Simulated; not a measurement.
# Migration path: V_Hg in Al₂HgS₄

A Hg vacancy in Al₂HgS₄ (Fd3̄m), in a supercell of 56 atoms with charge −2. A path for a Hg atom between two relaxed sites was found by the nudged elastic band method with five images, the highest of which climbs to the saddle (PBEsol). Points are images; the line only guides the eye.

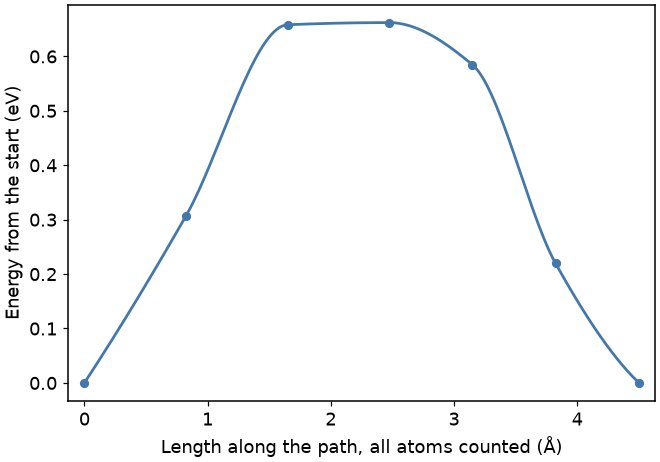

The barrier is 0.66 eV, the same both ways to within 0.01 eV. At the highest image the moving Hg atom is 2.60 Å from its nearest neighbour, an S atom, against 2.46 Å at the start. With an assumed attempt frequency of 10¹³ per second, that means about 6.8 × 10⁸ hops per second at 800 K. Charged cells stand in a uniform background. The host's structure is taken as given; whether Al₂HgS₄ has it at room conditions isn't tested.

Values given without a source come from calculations.

Run time: 12 s on 1 × NVIDIA GB200 (shared by up to 2 runs) with 32 threads of Arm Neoverse V2, shared host (nudged elastic band, PBEsol, Al16Hg7S32, 55 atoms, charge -2, k-mesh 1×1×1, cutoff 420 eV).
